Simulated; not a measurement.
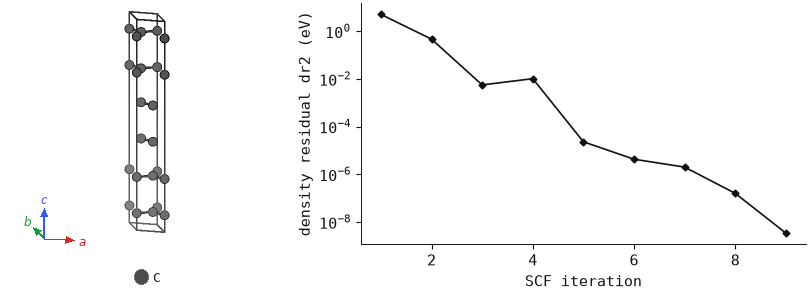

Beside the plot: the structure in its conventional cell.

The plot shows the SCF iterations of a calculation: density residual dr2.

C (4 atoms in the cell), run with an electronic-structure code.

```
crystal:
  lattice:
    - [1.2216588081, 0.7053250417, 6.1890969526]
    - [-1.2216588081, 0.7053250417, 6.1890969526]
    - [0.0, -1.4106500834, 6.1890969526]
  atoms:
    - { symbol: C, position: [0.919284746, 0.919284746, 0.919284746] }
    - { symbol: C, position: [0.2525367798, 0.2525367798, 0.2525367798] }
    - { symbol: C, position: [0.7474632202, 0.7474632202, 0.7474632202] }
    - { symbol: C, position: [0.080715254, 0.080715254, 0.080715254] }
basis:
  ecutwfc: 420
kpoints:
  mp_grid: { grid: [18, 18, 18] }
hamiltonian:
  xc: pbesol
  hubbard: { sites: [{ species: C, l: p, u_eff: -5.0 }] }
scf:
  occupations: { method: gaussian, width: 0.01 }
  max_iter: 60
output:
  forces: true
  eigenvalues: true
  stress: true
```

Launched with:
```bash
dft run input.yaml --threads 1 --pin off --max-ram 2560MiB --backend cpu --events-out ev --progress --plain --runs-dir out
```

Q: How did this run end?

A: The run converged; it took 9 iterations. The residual falls almost steadily, with no more than small rises or pauses.

Q: Read the residual at the first and at the last step drawn.

A: It starts near 5 and ends near 3 × 10⁻⁹ eV.

Q: Is anything amiss with this input?

A: The input holds a fault (an enormous or negative U). The SCF closed all the same, which doesn't make the results meaningful for the real system.

The run behind this (4 atoms in its input) took 38 s (wall time) on one thread of Intel Xeon Platinum 8259CL (Skylake/Cascade Lake), with a peak memory of 0.64 GiB. The host was shared with other jobs. The program was a development build.
